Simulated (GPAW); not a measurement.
# Bands by layer and vacuum level of bilayer P, part 2 of 2

Aim: the bands that angle-resolved photoemission would see on bilayer P, and the vacuum level.

GPAW 26.7.0; DFT, PBEsol, PAW datasets of GPAW, plane waves, scalar-relativistic.

So far, gap on the k-mesh (eV): step 2 (relaxation) 0.201.

### Step 3. Bands by layer

The main run: bands along the zone's path, each state's share in the top and middle regions, the DOS and the planar potential.

Input file run.py:

```python
import json
import numpy as np
from ase import Atoms
from ase.parallel import paropen
from gpaw import GPAW, PW, FermiDirac, Mixer, MixerDif, setup_paths

setup_paths.insert(0, '.')
atoms = Atoms(['P', 'P', 'P', 'P', 'P', 'P', 'P', 'P'],
              cell=[[4.3793, 0.0, 0.0], [0.0, 3.3164, 0.0], [0.0, 0.0, 22.372768]],
              scaled_positions=[[0.419379, 0.5, 0.66476], [0.080621, 0.0, 0.66476], [0.920206, 0.0, 0.569417], [0.579794, 0.5, 0.569417], [0.420206, -0.0, 0.430583], [0.079794, 0.5, 0.430583], [0.919379, 0.5, 0.33524], [0.580621, 0.0, 0.33524]],
              pbc=(True, True, True))
params = dict(mode=PW(420),
              xc='PBEsol',
              kpts={'size': (6, 8, 1), 'gamma': True},
              occupations=FermiDirac(0.02),
              nbands=-10,
              maxiter=200,
              txt='gs.txt',
              mixer=Mixer(0.05, 8, 80))
atoms.calc = calc = GPAW(**params)
atoms.get_potential_energy()
ef = calc.get_fermi_level()
nk, ns = len(calc.get_ibz_k_points()), calc.get_number_of_spins()
out = dict(free=atoms.get_potential_energy(force_consistent=True), ef=ef, nel=calc.get_number_of_electrons(), cell=atoms.cell[:], frac=atoms.get_scaled_positions(wrap=False),
           eig=[[calc.get_eigenvalues(k, s) for k in range(nk)] for s in range(ns)], forces=atoms.get_forces(apply_constraint=False))
out['v'] = calc.get_electrostatic_potential().mean(axis=(0, 1))
out['site_potential'] = calc.get_atomic_electrostatic_potentials()
dos = calc.dos(shift_fermi_level=False)
e = ef + np.arange(-30, 12, 0.05)
out['e'], out['dos'] = e - ef, dos.raw_dos(e, width=0.12)
kpts = [[0.5, 0.0, 0.0], [0.45, 0.0, 0.0], [0.4, 0.0, 0.0], [0.35, 0.0, 0.0], ..., [0.5, 0.035714, 0.0]]  # list cut here
bands = calc.fixed_density(kpts=kpts, symmetry='off', txt='bands.txt', convergence={'bands': -2})
out['band_e'] = [[bands.get_eigenvalues(k, s) for k in range(len(kpts))] for s in range(ns)]
bands.write('bands.gpw', mode='all')
with paropen('out.json', 'w') as f:
    json.dump(out, f, default=lambda a: a.tolist())
```

The run is started by

```bash
$ gpaw-setup -f PBEsol P > setup.log
$ OMP_NUM_THREADS=1 mpirun -n 4 gpaw python run.py > run.log
```

Numbers of over 12 decimals in the logs are rounded to 6 here.

The program printed:

```text
__  _  _
 | _ |_)|_||  |
 |__||  | ||/\| - 26.7.0

units:  Angstrom and eV
cores:  4
OpenMP: True

Versions:

Paths:

Git-hashes:

OMP_NUM_THREADS: 1

Environment variables:
  GPAW_CPUPY:          False
  GPAW_DEBUG:          False
  GPAW_MPI_BACKEND:    cgpaw
  GPAW_MPI_OPTIONS:    None
  GPAW_NO_C_EXTENSION: False
  GPAW_NO_GPU_MPI:     False
  GPAW_TRACE:          False
  GPAW_USE_GPUS:       False

Input parameters:
  mode=PW(ecut=420.0),
  kpts=MonkhorstPack(size=(6, 8, 1), gamma=True),
  maxiter=200,
  mixer=Pulay(name='pulay', nmaxold=8, beta=0.05, weight=80, sigma=0.015, g_ss=None),
  nbands=-10,
  occupations=Occupations(name='fermi-dirac', width=0.02, fixmagmom=False),
  xc=XC(name='PBEsol')

Diagonalizing LCAO Hamiltonian
Converting LCAO to pw mode
   .----------.
  /|          |
 * |          |
 | |          |
 | |          |
 | |          |
 | |          |
 | |          |
 | |          |
 | |          |
 | |   P      |
 |P|          |
 | |          |
 | |    P     |
 | |       P  |
 | |          |
 | P          |
 | |  P       |
 | |          |
 | |        P |
 | |   P      |
 | |          |
 | |          |
 | |          |
 | |          |
 | |          |
 | |          |
 | .----------.
 |/          /
 *----------*

Atoms  # Å, Bohr magnetons
|   | symbol |        x |        y |         z |    initial magnetic moments |
|---|--------|----------|----------|-----------|-----------------------------|
| 0 |      P | 1.836586 | 1.658200 | 14.872521 | ( 0.0000,  0.0000,  0.0000) |
| 1 |      P | 0.353064 | 0.000000 | 14.872521 | ( 0.0000,  0.0000,  0.0000) |
| 2 |      P | 4.029858 | 0.000000 | 12.739434 | ( 0.0000,  0.0000,  0.0000) |
| 3 |      P | 2.539092 | 1.658200 | 12.739434 | ( 0.0000,  0.0000,  0.0000) |
| 4 |      P | 1.840208 | 0.000000 |  9.633334 | ( 0.0000,  0.0000,  0.0000) |
| 5 |      P | 0.349442 | 1.658200 |  9.633334 | ( 0.0000,  0.0000,  0.0000) |
| 6 |      P | 4.026236 | 1.658200 |  7.500247 | ( 0.0000,  0.0000,  0.0000) |
| 7 |      P | 2.542714 | 0.000000 |  7.500247 | ( 0.0000,  0.0000,  0.0000) |

Unit cell  # Å
| periodic |        x |        y |         z |   lengths |    angles |
|----------|----------|----------|-----------|-----------|-----------|
|      yes | 4.379300 | 0.000000 |  0.000000 |  4.379300 | 90.000000 |
|      yes | 0.000000 | 3.316400 |  0.000000 |  3.316400 | 90.000000 |
|      yes | 0.000000 | 0.000000 | 22.372768 | 22.372768 | 90.000000 |

Number of symmetries: 2
Symmetry operations  # r_c * U_cc + t_c -> r_c
|   | kind |            matrix            |
|---|------|------------------------------|
| 0 |  E   |  1, 0, 0,  0, 1, 0,  0, 0, 1 |
| 1 |  σ   |  1, 0, 0,  0,-1, 0,  0, 0, 1 |

BZ-sampling:
  Number of BZ points: 48
  Number of IBZ points: 20

  Monkhorst-Pack size: [6, 8, 1]
  Monkhorst-Pack shift: [0.083333, 0.0625, 0.0]

K-points  # in reciprocal-cell coordinates
|     |                                coordinates |     weight |
|-----|--------------------------------------------|------------|
|   0 | (  0.00000000,   0.00000000,   0.00000000) | 0.02083333 |
|   1 | (  0.00000000,   0.12500000,   0.00000000) | 0.04166667 |
|   2 | (  0.00000000,   0.25000000,   0.00000000) | 0.04166667 |
|   3 | (  0.00000000,   0.37500000,   0.00000000) | 0.04166667 |
|   4 | (  0.00000000,   0.50000000,   0.00000000) | 0.02083333 |
|   5 | (  0.16666667,   0.00000000,   0.00000000) | 0.04166667 |
|   6 | (  0.16666667,   0.12500000,   0.00000000) | 0.08333333 |
|   7 | (  0.16666667,   0.25000000,   0.00000000) | 0.08333333 |
|   8 | (  0.16666667,   0.37500000,   0.00000000) | 0.08333333 |
|   9 | (  0.16666667,   0.50000000,   0.00000000) | 0.04166667 |
| ... |                                            |            |
|  19 | (  0.50000000,   0.50000000,   0.00000000) | 0.02083333 |

Plane wave coefficients: 6403
Cutoff: 420.0 eV

Spin-components: 1 (collinear spins)
Bands:           30
Projectors:      40
Spin-degeneracy: 2
Datatype:        complex128

  Storage: CPU
  Wave functions: 61_468_800 bytes (15_367_200 per core)
  Projectors: 45_077_120 bytes (11_269_280 per core)

Parallelization:
  kpt:    4
  domain: 1
  band:   1

Density:
  Valence electrons: 40.0
  Components: 1
  Grid points: [ 21  16 108]
  Charge: 0.0  # |e|

Potential:
  Grid points: [ 21  16 108]

species:
  P:
    name:    Phosphorus
    Z:       15.0
    valence: 5
    core:    10
    charge:  0.0  # [|e|]
    compensation charges:
      type: gauss
      rc: 0.30  # [Å]
      lmax: 2
    cutoffs:
      filter: 1.69  # [Å]
      core: 1.81  # [Å]
    projectors
    | kind |    occ | energy [eV] | rcut [Å] |
    |------|--------|-------------|----------|
    |   3s |  2.000 |     -13.916 |    0.953 |
    |   3p |  3.000 |      -5.479 |    0.953 |
    |    s |        |      13.296 |    0.953 |
    |    p |        |      21.732 |    0.953 |
    |    d |        |       0.000 |    0.953 |

    Using partial waves for P as LCAO basis

Reference energy: -74295.133943  # eV

eigensolver:
  PPCG
  Converge bands: occupied
  niter=2

density mixing:
  Pulay-Mixer
  Linear mixing parameters: 0.05
  Old densities: 8
  Fourier metric: weight=80, sigma=0.015

occupation numbers:
  Fermi-Dirac:
    width: 0.0200  # eV

poisson solver:
  ecut: 3360.0  # eV

xc functional:
  name: PBEsol with 2 nearest neighbor stencil

Initialization done in: 1.911 s

convergence criteria:
- Maximum [total energy] change in last 3 cyles: 0.0005 eV / valence electron
- Maximum integral of absolute [dens]ity change: 0.0001 electrons / valence electron
- Maximum integral of absolute [eigenst]ate change: 4e-08 eV^2 / valence electron
maximum number of iterations: 200

SCF iterations
|iter     |     time |      energy | eigst |  dens |
|---------|----------|-------------|-------|-------|
|iter:   1|       0s |  -45.773350 | +0.19 |       |
|iter:   2|       1s |  -45.843808 | -1.45 | -1.01 |
|iter:   3|       2s |  -45.590753 | -2.35 | -1.05 |
|iter:   4|       3s |  -45.573675 | -2.84 | -1.46 |
|iter:   5|       4s |  -45.569692 | -3.62 | -1.89 |
|iter:   6|       5s |  -45.570965c| -4.14 | -2.00 |
|iter:   7|       6s |  -45.566063c| -3.71 | -2.15 |
|iter:   8|       7s |  -45.566104c| -4.82 | -2.75 |
|iter:   9|       7s |  -45.565891c| -4.85 | -2.88 |
|iter:  10|       8s |  -45.565891c| -6.12 | -3.57 |
|iter:  11|       9s |  -45.565887c| -6.69 | -3.61 |
|iter:  12|      10s |  -45.565886c| -7.17 | -3.85 |
|iter:  13|      11s |  -45.565887c| -7.43c| -3.98 |
|iter:  14|      12s |  -45.565886c| -7.56c| -4.29c|

Converged in 14 steps
SCF loop duration: 12.121 s (0.866 s/step)
Energy contributions relative to reference atoms: (reference = -74295.133943)

Energy contributions:
  Kinetic:          44.805201
  Coulomb:         -43.387398
  Zero:             -0.172878
  External:          0.000000
  Xc:              -46.810778
  Entropy:          -0.000066
  Spinorbit:         0.000000
  ----------------------------
  Free energy:     -45.565919
  Extrapolated:    -45.565886

dipole moment: (0.000013, -35.964917, 0.000064)  # |e|*Ang

Fermi level: 0.727
Eigenvalues  # (at kpt = [0.000, 0.000, 0.000])
| band index |      eig [eV] | occ [0-2] |
|------------|---------------|-----------|
|          0 |       -15.059 |     2.000 |
|        ... |               |           |
|         12 |        -3.426 |     2.000 |
|         13 |        -3.334 |     2.000 |
|         14 |        -2.001 |     2.000 |
|         15 |        -1.711 |     2.000 |
|         16 |        -1.553 |     2.000 |
|         17 |        -1.493 |     2.000 |
|         18 |        -0.210 |     2.000 |
|         19 |         0.627 |     1.987 |
|         20 |         0.828 |     0.013 |
|         21 |         1.431 |     0.000 |
|         22 |         1.450 |     0.000 |
|         23 |         1.677 |     0.000 |
|         24 |         2.700 |     0.000 |
|         25 |         2.878 |     0.000 |
|         26 |         3.588 |     0.000 |
|         27 |         3.689 |     0.000 |
|        ... |               |           |
|         29 |         4.721 |     0.000 |

Gap: 0.201 eV
Transition (v -> c):
  (s=0, k=0, n=19, [0.00, 0.00, 0.00]) -> (s=0, k=0, n=20, [0.00, 0.00, 0.00])
No difference between direct/indirect transitions

Forces  # eV/Ang
|        x |       y |        z |
|----------|---------|----------|
|  0.01700 | 0.00000 | -0.01340 |  # P    0
| -0.01701 | 0.00000 | -0.01341 |  # P    1
|  0.00121 | 0.00000 | -0.02662 |  # P    2
| -0.00119 | 0.00000 | -0.02663 |  # P    3
|  0.00119 | 0.00000 |  0.02663 |  # P    4
| -0.00121 | 0.00000 |  0.02662 |  # P    5
|  0.01701 | 0.00000 |  0.01341 |  # P    6
| -0.01700 | 0.00000 |  0.01340 |  # P    7

Force computation time: 0.197  # s
```

Wall time 58 s (4 MPI ranks of Intel Xeon Platinum 8488C (Sapphire Rapids), shared host); 3.9 min of CPU time.

Numbers from this step:

- free energy: -45.57 eV
- Fermi energy: 0.7272 eV
- gap on the k-mesh: 0.2007 eV
- ionisation potential, upper face: 4.539 eV
- upper vacuum level less the lowest empty level (Kohn–Sham affinity): 4.338 eV
- ionisation potential, lower face: 4.539 eV

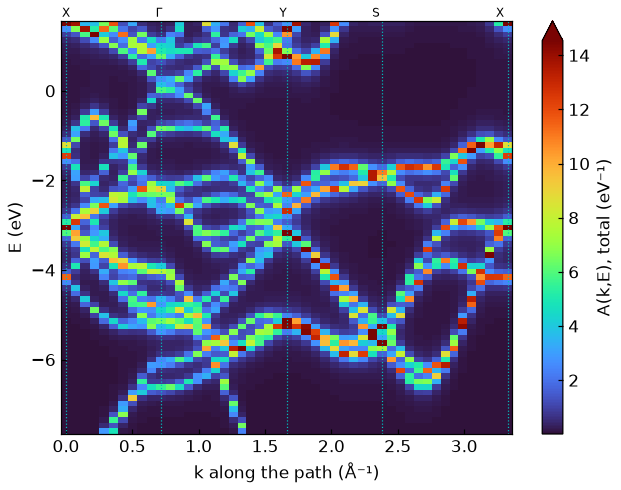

A(k,E), total over k along the path and E. Zero: valence-band maximum.

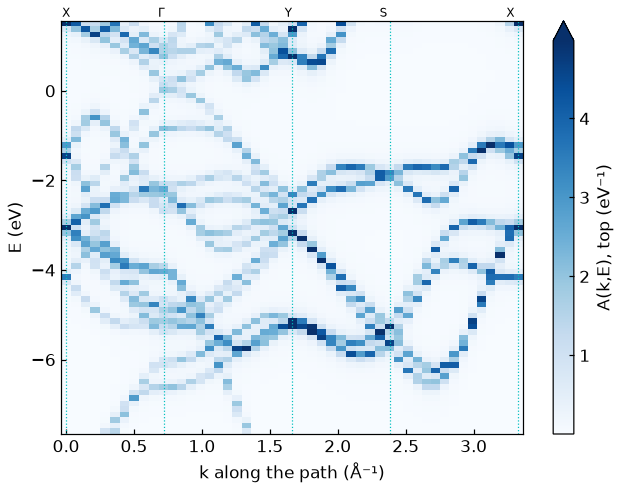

A(k,E), top over k along the path and E. Zero: valence-band maximum.

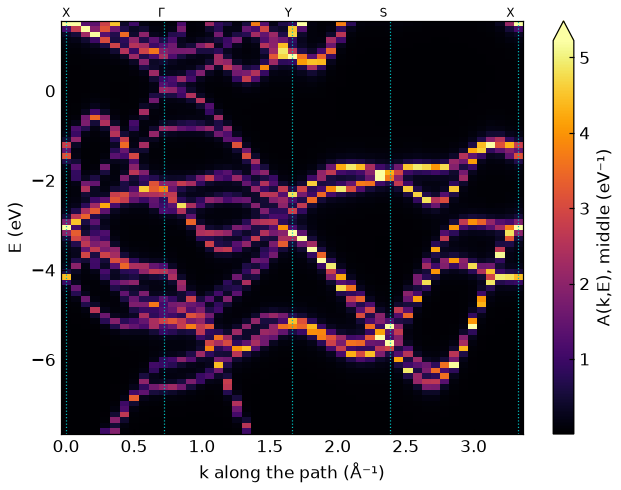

A(k,E), middle over k along the path and E. Zero: valence-band maximum.

Peaks of A(k,E) at the labelled points: for each region the eleven nearest the zero at most, each over 6 % of that point's highest, and the highest may be left out; weight and spread sum the levels within three half widths or 0.3 eV, so near peaks share levels. Peaks of the spectral function, the first 40 of 71 rows:

| point | weight on | E (eV) | A (1/eV) | weight near the peak | rms spread of levels (eV) |
| --- | --- | --- | --- | --- | --- |
| X | total | -4.18 | 12.7 | 2 | 0 |
| X | total | -3.06 | 36.02 | 6 | 0.012 |
| X | total | -1.46 | 13.07 | 4 | 0.112 |
| X | total | -1.24 | 13.24 | 4 | 0.112 |
| X | total | 1.52 | 24.08 | 4 | 0.011 |
| X | top | -4.18 | 3.89 | 0.613 | 0 |
| X | top | -3.06 | 11.97 | 1.991 | 0.012 |
| X | top | -1.46 | 4.891 | 1.425 | 0.112 |
| X | top | -1.24 | 4.47 | 1.425 | 0.112 |
| X | top | 1.52 | 7.209 | 1.215 | 0.011 |
| X | middle | -4.18 | 4.914 | 0.775 | 0 |
| X | middle | -3.06 | 12.07 | 2.018 | 0.011 |
| X | middle | -1.46 | 3.284 | 1.15 | 0.111 |
| X | middle | -1.24 | 4.297 | 1.15 | 0.111 |
| X | middle | 1.52 | 9.66 | 1.57 | 0.01 |
| Γ | total | -2.62 | 6.572 | 2 | 0.145 |
| Γ | total | -2.34 | 7.465 | 4 | 0.197 |
| Γ | total | -2.16 | 9.965 | 3 | 0.092 |
| Γ | total | -0.84 | 6.448 | 1 | 0 |
| Γ | total | 0 | 6.852 | 2 | 0.1 |
| Γ | total | 0.2 | 6.887 | 2 | 0.1 |
| Γ | total | 0.82 | 12.49 | 3 | 0.112 |
| Γ | total | 1.04 | 6.805 | 3 | 0.112 |
| Γ | top | -2.62 | 2.114 | 0.63 | 0.145 |
| Γ | top | -2.34 | 2.278 | 1.192 | 0.199 |
| Γ | top | -2.16 | 2.833 | 0.87 | 0.092 |
| Γ | top | -0.84 | 2.131 | 0.331 | 0 |
| Γ | top | 0 | 2.17 | 0.642 | 0.1 |
| Γ | top | 0.2 | 2.239 | 0.642 | 0.1 |
| Γ | top | 0.82 | 3.881 | 0.987 | 0.115 |
| Γ | top | 1.04 | 2.453 | 0.987 | 0.115 |
| Γ | middle | -2.62 | 2.344 | 0.739 | 0.145 |
| Γ | middle | -2.34 | 2.909 | 1.615 | 0.192 |
| Γ | middle | -2.14 | 4.327 | 1.261 | 0.091 |
| Γ | middle | -0.84 | 2.186 | 0.339 | 0 |
| Γ | middle | 0 | 2.511 | 0.716 | 0.1 |
| Γ | middle | 0.2 | 2.405 | 0.716 | 0.1 |
| Γ | middle | 0.82 | 4.725 | 1.026 | 0.104 |
| Γ | middle | 1.04 | 1.899 | 1.026 | 0.104 |
| Y | total | -5.26 | 14.7 | 4 | 0.057 |

The planar mean, electrostatic potential oscillates, so the rows of the table below give means over windows of 2 Å about each position, cut where the curve ends. Its maxima inside the range that stand out by 2 % of the span (Å: eV): 8.6: -0.691, 11.2: 3.49, 13.8: -0.691. Its minima: 7.5: -20.6, 9.6: -20.8, 12.7: -20.8, 14.9: -20.6.

From the valence-band maximum. The planar mean, electrostatic potential by z; means over each step:

| z (Å) | planar mean, electrostatic potential (eV) |
| --- | --- |
| 0 | 4.54 |
| 2 | 4.54 |
| 4 | 4.53 |
| 6 | 2.32 |
| 8 | -9.15 |
| 10 | -8.34 |
| 12 | -5.77 |
| 14 | -8.55 |
| 16 | -1.05 |
| 18 | 4.52 |
| 20 | 4.54 |
| 22 | 4.54 |

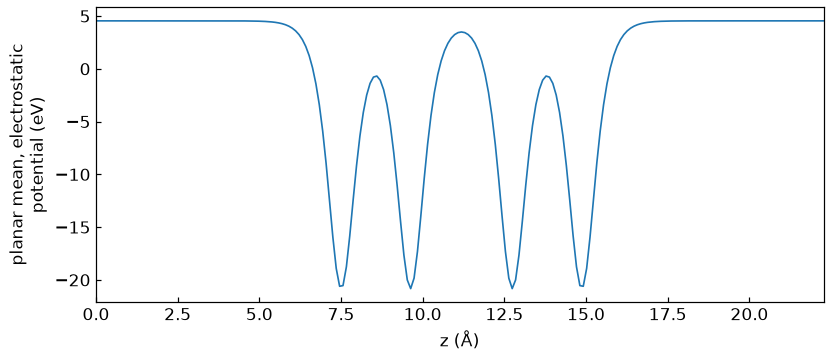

Planar mean, electrostatic potential, plotted against z.

The DOS has structure finer than the step of the table below, so its rows give means over 1 eV, whole bins alone (the curve runs from -16.9 to 2.15 eV). Peaks (eV: height): -5.5: 5.99, -3.9: 7.90, -3.0: 5.15, -2.2: 6.10, -1.8: 7.18, 1.6: 6.54, 2.0: 9.19.

DOS against E, zero at the valence-band maximum; means over each step:

| E (eV) | DOS (states/eV/cell) |
| --- | --- |
| -16 | 0.204 |
| -15 | 1.57 |
| -14 | 1.97 |
| -13 | 2.63 |
| -12 | 1.52 |
| -11 | 0.644 |
| -10 | 3.24 |
| -9 | 1.82 |
| -8 | 1.16 |
| -7 | 1.38 |
| -6 | 3.69 |
| -5 | 4.15 |
| -4 | 4.67 |
| -3 | 3.75 |
| -2 | 5.18 |
| -1 | 2.26 |
| 0 | 0.450 |
| 1 | 3.61 |

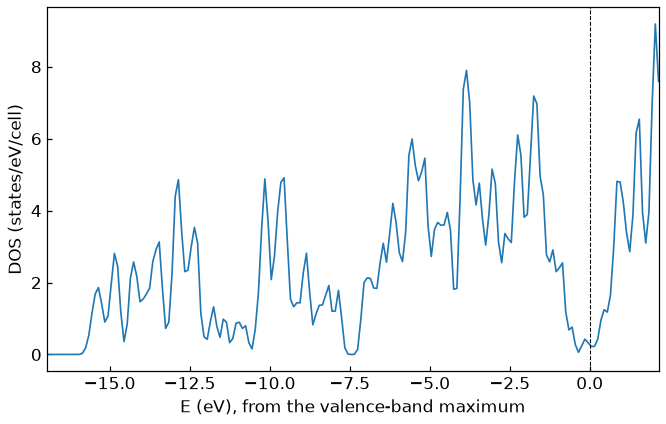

DOS against E.

Electrostatic potential energy averaged over the atom's compensation charge by atom:

| atom | electrostatic potential energy averaged over the atom's compensation charge (eV) |
| --- | --- |
| P1 | -115 |
| P2 | -115 |
| P3 | -115 |
| P4 | -115 |
| P5 | -115 |
| P6 | -115 |
| P7 | -115 |
| P8 | -115 |

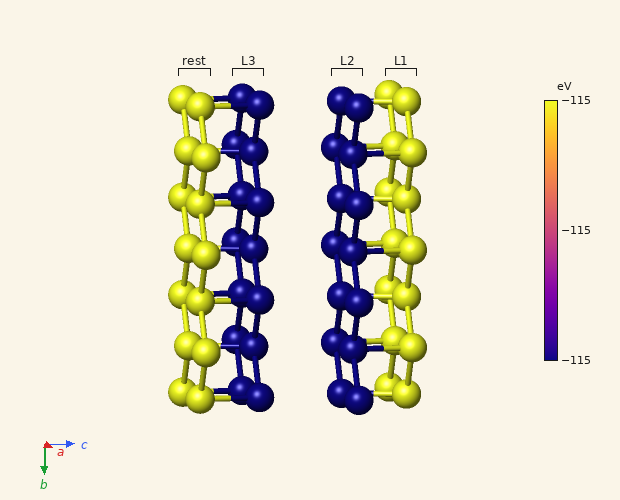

Atoms coloured by electrostatic potential energy averaged over the atom's compensation charge. 2×3×1 cells are drawn. Some periodic images of atoms are drawn too.

States with weight above 0.08 nearest the zero at X of the zone, within the window kept, -7.7 to 1.5 eV (levels that the program groups as degenerate share a row):

| E (eV) | weight, total | weight, top | weight, middle |
| --- | --- | --- | --- |
| -4.17 | 2.00 | 0.61 | 0.78 |
| -3.07 | 2.00 | 0.73 | 0.54 |
| -3.05 | 2.00 | 0.68 | 0.64 |
| -3.04 | 2.00 | 0.58 | 0.85 |
| -1.47 | 2.00 | 0.75 | 0.49 |
| -1.25 | 2.00 | 0.67 | 0.66 |
| 1.51 | 2.00 | 0.43 | 1.15 |

States with weight above 0.08 nearest the zero at Γ of the zone, within the window kept, -7.7 to 1.5 eV (levels that the program groups as degenerate share a row):

| E (eV) | weight, total | weight, top | weight, middle |
| --- | --- | --- | --- |
| -2.63 | 1.00 | 0.32 | 0.35 |
| -2.34 | 1.00 | 0.31 | 0.39 |
| -2.18 | 1.00 | 0.29 | 0.42 |
| -2.12 | 1.00 | 0.27 | 0.46 |
| -0.84 | 1.00 | 0.33 | 0.34 |
| 0.00 | 1.00 | 0.32 | 0.37 |
| 0.20 | 1.00 | 0.33 | 0.35 |
| 0.80 | 1.00 | 0.33 | 0.34 |
| 0.82 | 1.00 | 0.29 | 0.42 |
| 1.05 | 1.00 | 0.37 | 0.27 |

States with weight above 0.08 nearest the zero at Y of the zone, within the window kept, -7.7 to 1.5 eV (levels that the program groups as degenerate share a row):

| E (eV) | weight, total | weight, top | weight, middle |
| --- | --- | --- | --- |
| -5.26 | 2.00 | 0.74 | 0.52 |
| -5.14 | 2.00 | 0.69 | 0.62 |
| -3.22 | 2.00 | 0.51 | 0.98 |
| -3.17 | 2.00 | 0.70 | 0.60 |
| -2.69 | 2.00 | 0.79 | 0.42 |
| -2.33 | 2.00 | 0.57 | 0.85 |
| 0.79 | 2.00 | 0.72 | 0.57 |
| 0.80 | 2.00 | 0.55 | 0.91 |
| 1.29 | 2.00 | 0.51 | 0.98 |
| 1.38 | 2.00 | 0.76 | 0.47 |

States with weight above 0.08 nearest the zero at S of the zone, within the window kept, -7.7 to 1.5 eV (levels that the program groups as degenerate share a row):

| E (eV) | weight, total | weight, top | weight, middle |
| --- | --- | --- | --- |
| -5.67 | 4.00 | 1.20 | 1.61 |
| -5.26 | 4.00 | 1.36 | 1.27 |
| -1.88 | 4.00 | 1.22 | 1.56 |

The largest force component on a free atom is 0.027 eV/Å, so the atoms are at rest for these settings too.

### Step 4. What came out

```json
{
 "ionisation potential": "4.54 eV",
 "electron affinity (Kohn–Sham)": "4.34 eV"
}
```

In words: The valence top of bilayer P lies 4.54 eV below the vacuum and the lowest empty level 4.34 eV. The gap on the path is direct at Γ. The in-plane lattice is the parent's, not this functional's own, and band edges are sensitive to such strain. The affinity uses the Kohn–Sham gap, which is too small, so the true affinity is lower and the true ionisation potential usually higher.

[Logs are printed without paths, hosts, clocks, repeated set-up lines and the standing remarks that a program may print on its own settings, such as how far it seeks lower states.]

[Hosts, paths, dates, database ids (printed as entryN), source tags and the programs' standing remarks are cut or masked in the printed files.]

[Maps of the electrostatic potential energy from the unnamed code leave out the sawtooth potential of an applied field or a dipole correction, so their vacuum need not be flat; work functions include it.]
